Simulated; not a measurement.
Geometry relaxation, with input and output: CH6Si

CH6Si, computed with RKS PBE0-D4/def2-TZVP.

Figures and captions count atoms from 1; the log counts them from 0 in places.

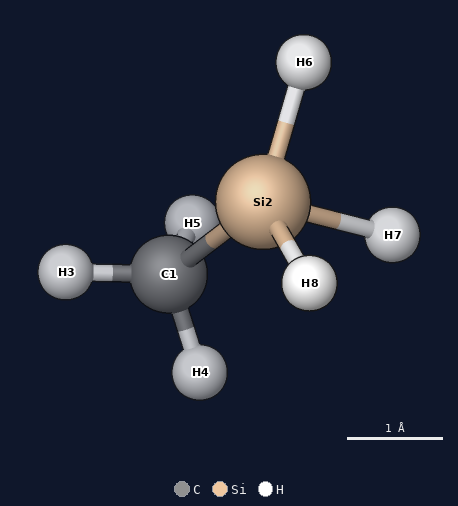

*The starting structure (ball-and-stick view, seen at a tilt; atoms are numbered from 1 in the order of the input).*

Bond lengths as drawn: C–H 1.09 to 1.10 Å, C–Si 1.92 Å and H–Si 1.53 to 1.61 Å.

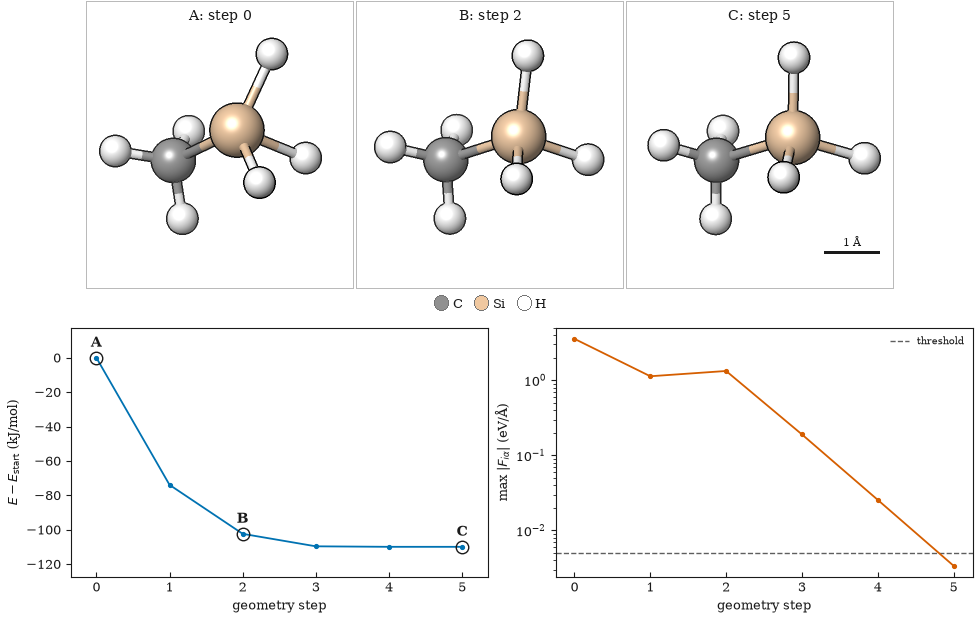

*Frames of the relaxation (ball-and-stick view, seen at a tilt) above the curves, on which the letters mark them (the first geometry is step 0 here and step 1 in the log).*

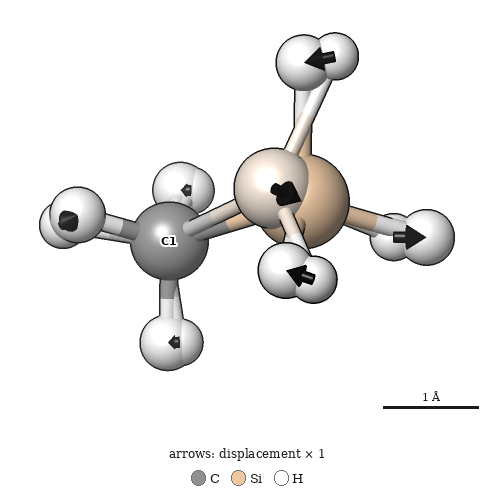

*Start (faint) and end (solid) with the displacements as black arrows, at true length (ball-and-stick view, seen at a tilt). The two geometries are laid on each other by the best rigid fit.*

The largest move after the best rigid fit is that of Si2, 0.39 Å. Largest moves by element: Si 0.39 Å, H 0.35 Å, C 0.06 Å. Among the contacts that change: Si2–H7 1.608 → 1.488 Å, C1–Si2 1.918 → 1.871 Å, Si2–H6 1.530 → 1.488 Å. Among the angles that change: C1–Si2–H7 89.1° → 110.7°, H6–Si2–H7 88.7° → 108.2°, C1–Si2–H6 122.4° → 110.7°. Over 5 geometry steps the energy falls by 110.0 kJ/mol. The largest force component goes from 3.6 to 0.0034 eV/Å. (Atoms are counted from 1 in the order of the input.)

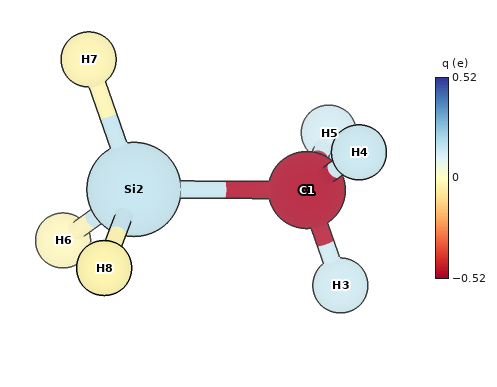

*Mulliken charges, as the colour of each atom (ball-and-stick view, seen at a tilt; atoms are numbered from 1 in the order of the input; Mulliken charges depend strongly on the basis).*

By element: C −0.50, Si +0.16 and H −0.03 to +0.14 e.

These pictures come from the run below.

### Input file
```yaml
crystal:
  periodic: [false, false, false]
  atoms:
    - {symbol: C, position_ang: [0.082729, -1.150380, 0.609789]}
    - {symbol: Si, position_ang: [0.097253, 0.656728, -0.032288]}
    - {symbol: H, position_ang: [-0.395163, -1.857508, -0.073101]}
    - {symbol: H, position_ang: [-0.428105, -1.177283, 1.578717]}
    - {symbol: H, position_ang: [1.115778, -1.466727, 0.793404]}
    - {symbol: H, position_ang: [1.270548, 1.236662, -0.825621]}
    - {symbol: H, position_ang: [0.837589, 1.106365, 1.322201]}
    - {symbol: H, position_ang: [-1.034149, 1.631030, 0.296490]}
basis:
  gaussian: {orbitals: def2-TZVP}
hamiltonian: {xc: pbe0, dispersion: d4}
relax: {f_tol: 0.005, max_steps: 200}
```

Launch command:
```bash
dft run in.yaml --threads 4 --pin off --events-out ev --progress --plain --max-ram 9574MiB
```

### Log
```
Functional definition: PBE0
  name "PBE0"
  cite "Adamo & Barone, J. Chem. Phys. 110, 6158 (1999) doi:10.1063/1.478522"
  cite "Perdew, Burke & Ernzerhof, Phys. Rev. Lett. 77, 3865 (1996) doi:10.1103/PhysRevLett.77.3865"
  parent pbe
  parameter a = 0.25
  parameter kappa = 0.804
  parameter beta = 0.06672455060314922
  exchange = (1 - a)*pbe_x(kappa = kappa, mu = beta*pi^2/3) + a*exact_x
  correlation = pbe_c(beta = beta)
712 factors; their error is unknown
mean field evaluation 1: about -9002.1325 eV, gradient 4.6e1 eV
mean field evaluation 2: about -8999.3244 eV, gradient 5.3e1 eV
mean field evaluation 4: about -9007.1626 eV, gradient 7.5e-1 eV
mean field evaluation 8: about -9007.1914 eV, gradient 2.2e-1 eV
mean field -9007.19143599 eV, -331.0081799790 hartree, gradient 5.1e-5 eV, S^2 0.000000; 0 other end points of the search recorded, 0 dependent functions left out
the calculation of the forces begins
reference -9007.19146422 eV, -331.0081810165 hartree; 13, 13 occupied and 91, 91 virtual orbitals, 712 factors
relax step   1: F+E_penalty+E_count = -9007.27580555 eV  Δ(F+E_penalty+E_count) = +0.000e0 eV  max|allowed force component| = 3.553e0 eV/Å  Δτ_max = 0.0000 Å  (23 SCF iters, accepted)
these checks for a lower state are left out or cut short: starts, cluster_reference, orbital_swaps, neighbouring_geometries, increment
712 factors; their error is unknown
mean field evaluation 16: about -9007.7231 eV, gradient 8.2e0 eV
mean field -9007.95817731 eV, -331.0363572029 hartree, gradient 9.5e-6 eV, S^2 0.000000; 0 other end points of the search recorded, 0 dependent functions left out
the calculation of the forces begins
reference -9007.95820625 eV, -331.0363582664 hartree; 13, 13 occupied and 91, 91 virtual orbitals, 712 factors
relax step   2: F+E_penalty+E_count = -9008.04193564 eV  Δ(F+E_penalty+E_count) = -7.661e-1 eV  max|allowed force component| = 1.129e0 eV/Å  Δτ_max = 0.1983 Å  (26 SCF iters, accepted)
these checks for a lower state are left out or cut short: starts, cluster_reference, orbital_swaps, neighbouring_geometries, increment
712 factors; their error is unknown
mean field -9008.25239673 eV, -331.0471695671 hartree, gradient 1.1e-5 eV, S^2 0.000000; 0 other end points of the search recorded, 0 dependent functions left out
the calculation of the forces begins
reference -9008.25242538 eV, -331.0471706200 hartree; 13, 13 occupied and 91, 91 virtual orbitals, 712 factors
relax step   3: F+E_penalty+E_count = -9008.33704099 eV  Δ(F+E_penalty+E_count) = -2.951e-1 eV  max|allowed force component| = 1.327e0 eV/Å  Δτ_max = 0.2000 Å  (25 SCF iters, accepted)
these checks for a lower state are left out or cut short: starts, cluster_reference, orbital_swaps, neighbouring_geometries, increment
712 factors; their error is unknown
mean field evaluation 32: about -9008.3280 eV, gradient 2.2e-1 eV
mean field -9008.32806343 eV, -331.0499502669 hartree, gradient 2.5e-5 eV, S^2 0.000000; 0 other end points of the search recorded, 0 dependent functions left out
the calculation of the forces begins
reference -9008.32809223 eV, -331.0499513255 hartree; 13, 13 occupied and 91, 91 virtual orbitals, 712 factors
relax step   4: F+E_penalty+E_count = -9008.41234957 eV  Δ(F+E_penalty+E_count) = -7.531e-2 eV  max|allowed force component| = 1.901e-1 eV/Å  Δτ_max = 0.1317 Å  (25 SCF iters, accepted)
these checks for a lower state are left out or cut short: starts, cluster_reference, orbital_swaps, neighbouring_geometries, increment
712 factors; their error is unknown
mean field -9008.33104858 eV, -331.0500599692 hartree, gradient 2.3e-5 eV, S^2 0.000000; 0 other end points of the search recorded, 0 dependent functions left out
the calculation of the forces begins
reference -9008.33107736 eV, -331.0500610270 hartree; 13, 13 occupied and 91, 91 virtual orbitals, 712 factors
relax step   5: F+E_penalty+E_count = -9008.41536848 eV  Δ(F+E_penalty+E_count) = -3.019e-3 eV  max|allowed force component| = 2.557e-2 eV/Å  Δτ_max = 0.0139 Å  (26 SCF iters, accepted)
these checks for a lower state are left out or cut short: starts, cluster_reference, orbital_swaps, neighbouring_geometries, increment
712 factors; their error is unknown
mean field -9008.33113000 eV, -331.0500629613 hartree, gradient 1.9e-5 eV, S^2 0.000000; 0 other end points of the search recorded, 0 dependent functions left out
the calculation of the forces begins
reference -9008.33115878 eV, -331.0500640189 hartree; 13, 13 occupied and 91, 91 virtual orbitals, 712 factors
relax step   6: F+E_penalty+E_count = -9008.41542900 eV  Δ(F+E_penalty+E_count) = -6.052e-5 eV  max|allowed force component| = 3.396e-3 eV/Å  Δτ_max = 0.0039 Å  (20 SCF iters, accepted)
712 factors; their error is unknown
mean field evaluation 64: about -9008.3311 eV, gradient 3.8e-5 eV
mean field -9008.33113000 eV, -331.0500629613 hartree, gradient 1.8e-5 eV, S^2 0.000000; 1 other end points of the search recorded, 0 dependent functions left out
the calculation of the forces begins
reference -9008.33115878 eV, -331.0500640189 hartree; 13, 13 occupied and 91, 91 virtual orbitals, 712 factors
Total energy: -9008.41545778 eV, -331.0531619501 hartree
Atom 0 at     0.101444    -1.096802     0.624097 Å, force     0.000750    -0.001321     0.002528 eV/Å
Atom 1 at     0.275481     0.739226     0.310732 Å, force    -0.000898     0.003396    -0.003269 eV/Å
Atom 2 at    -0.402770    -1.587473    -0.211384 Å, force     0.001096     0.002342     0.000657 eV/Å
Atom 3 at    -0.481877    -1.282075     1.528778 Å, force     0.000180     0.000073    -0.001529 eV/Å
Atom 4 at     1.081036    -1.563086     0.750595 Å, force    -0.001095     0.000449    -0.000204 eV/Å
Atom 5 at     1.073876     0.990423    -0.919584 Å, force     0.002289    -0.002020    -0.001384 eV/Å
Atom 6 at     0.958732     1.406174     1.452093 Å, force     0.000754    -0.001918     0.001614 eV/Å
Atom 7 at    -1.059440     1.372500     0.134263 Å, force    -0.003076    -0.001001     0.001586 eV/Å
Dipole moment:    -0.016059    -0.170562     0.029332 e Å
```

### Trajectory as extended XYZ (Å, eV, eV/Å), 6 frames, from step=1 to step=6
```
8
Properties=species:S:1:pos:R:3:forces:R:3 step=1 energy=-9007.27581
C     0.0827   -1.1504    0.6098   -0.4155  -0.0448  -0.9232
Si    0.0973    0.6567   -0.0323    1.9360   1.3107   3.5534
H    -0.3952   -1.8575   -0.0731    0.0501  -0.1372   0.1541
H    -0.4281   -1.1773    1.5787   -0.0652   0.1925  -0.2434
H     1.1158   -1.4667    0.7934   -0.1015   0.1852  -0.2117
H     1.2705    1.2367   -0.8256   -0.9929  -0.6379  -0.4434
H     0.8376    1.1064    1.3222   -0.4709  -0.0850  -0.9356
H    -1.0341    1.6310    0.2965    0.0598  -0.7835  -0.9502
8
Properties=species:S:1:pos:R:3:forces:R:3 step=2 energy=-9008.04194
C     0.0722   -1.1540    0.5869   -0.0594   0.5811  -0.3725
Si    0.1869    0.7050    0.1379    0.6322   0.4819   1.1290
H    -0.4045   -1.8606   -0.0922   -0.0089   0.1291  -0.0670
H    -0.4389   -1.1754    1.5539   -0.0615  -0.0477  -0.0811
H     1.1047   -1.4655    0.7705   -0.0414  -0.0485  -0.0851
H     1.2104    1.1886   -0.8911   -0.8066  -0.5144   0.0193
H     0.8782    1.1594    1.3869    0.0107   0.1055  -0.0109
H    -1.0626    1.5815    0.2168    0.3349  -0.6870  -0.5318
8
Properties=species:S:1:pos:R:3:forces:R:3 step=3 energy=-9008.33704
C     0.0906   -1.0935    0.6006   -0.1308  -0.7234  -0.0031
Si    0.2399    0.6953    0.2523    0.3053   1.3273   0.1410
H    -0.4104   -1.6797   -0.1774    0.0803   0.0657   0.1343
H    -0.4595   -1.1997    1.5423    0.0289  -0.1267  -0.1111
H     1.1014   -1.4872    0.7533   -0.1317  -0.0939  -0.0218
H     1.1305    1.0418   -0.9166   -0.3764  -0.1911   0.1434
H     0.9295    1.2716    1.4511   -0.0461   0.0377  -0.1094
H    -1.0755    1.4303    0.1639    0.2705  -0.2957  -0.1732
8
Properties=species:S:1:pos:R:3:forces:R:3 step=4 energy=-9008.41235
C     0.1000   -1.0985    0.6215   -0.0006  -0.0198   0.0104
Si    0.2735    0.7369    0.3074    0.0156   0.1901  -0.0368
H    -0.4062   -1.5992   -0.2075    0.0139   0.0273   0.0160
H    -0.4782   -1.2771    1.5316    0.0075  -0.0063  -0.0197
H     1.0827   -1.5592    0.7490   -0.0195  -0.0009  -0.0038
H     1.0832    0.9963   -0.9268   -0.1057  -0.0373   0.1489
H     0.9601    1.3992    1.4620   -0.0765  -0.0679  -0.1318
H    -1.0685    1.3805    0.1322    0.1652  -0.0852   0.0168
8
Properties=species:S:1:pos:R:3:forces:R:3 step=5 energy=-9008.41537
C     0.1016   -1.0951    0.6238   -0.0002  -0.0073   0.0026
Si    0.2754    0.7407    0.3100   -0.0018  -0.0256   0.0055
H    -0.4029   -1.5862   -0.2111   -0.0007  -0.0003  -0.0021
H    -0.4812   -1.2802    1.5288   -0.0008  -0.0002  -0.0002
H     1.0812   -1.5613    0.7500    0.0005  -0.0003   0.0001
H     1.0749    0.9880   -0.9202    0.0007   0.0104  -0.0014
H     0.9587    1.4027    1.4539    0.0009   0.0127  -0.0033
H    -1.0612    1.3704    0.1343    0.0014   0.0106  -0.0012
8
Properties=species:S:1:pos:R:3:forces:R:3 step=6 energy=-9008.41543
C     0.1014   -1.0968    0.6241    0.0008  -0.0013   0.0025
Si    0.2755    0.7392    0.3107   -0.0009   0.0034  -0.0033
H    -0.4028   -1.5875   -0.2114    0.0011   0.0023   0.0007
H    -0.4819   -1.2821    1.5288    0.0002   0.0001  -0.0015
H     1.0810   -1.5631    0.7506   -0.0011   0.0004  -0.0002
H     1.0739    0.9904   -0.9196    0.0023  -0.0020  -0.0014
H     0.9587    1.4062    1.4521    0.0008  -0.0019   0.0016
H    -1.0594    1.3725    0.1343   -0.0031  -0.0010   0.0016
```

### Results in brief

- outcome: converged
- total energy: −9008.4155 eV
- mean-field energy: −9008.3312 eV
- dispersion energy: −0.0843 eV
- SCF solution under orbital rotations: stable
- largest force (length of the vector) at the end: 0.005 eV/Å
- dipole moment: 0.83 D
- hardware: 4 threads of Arm Neoverse V2, 23 GiB of memory available, shared host
- wall time: 3.5 s (CPU time 12 s)
- peak memory: 0.47 GiB
